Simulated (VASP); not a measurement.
# Magnetic order in a calculation of Mn₃CGe

Mn₃CGe (space group I4/mcm, No. 140). Collinear spins, r²SCAN+U in VASP. Red arrows stand for moments up, blue ones for moments down; the arrows' direction in space is only a way to draw them. Other atoms are drawn small. Thin lines mark a cell that repeats in the calculation.

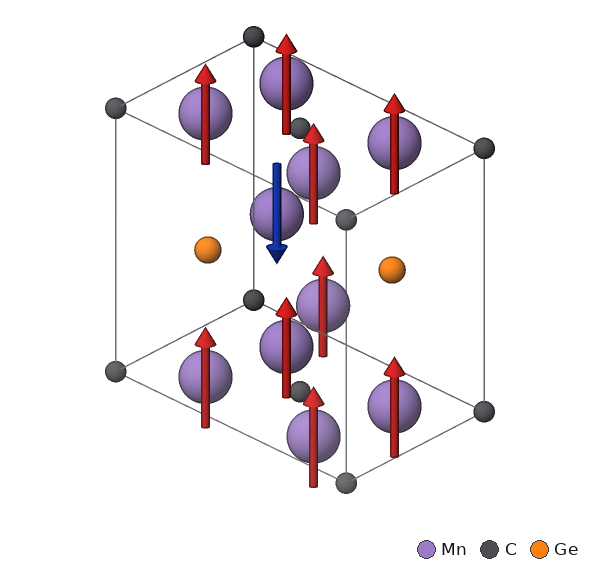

The Mn atoms carry 4.28 to 4.37 μB each, as VASP attributes them to the atoms. Weaker moments, up to 0.26 μB on Ge and 0.24 μB on C, have no arrow. The moments don't cancel: 16.03 μB remain in this cell. Whether this order is the lowest in energy takes runs of other orders to tell.

Measured cost: 3.5 min on 2 MPI ranks of Intel Xeon Platinum 8375C at 2.90GHz (Ice Lake), shared host (VASP, SCF, r2SCAN+U, spin-polarised, Mn3GeC, 10 atoms, k-mesh 5×5×5, cutoff 480 eV).
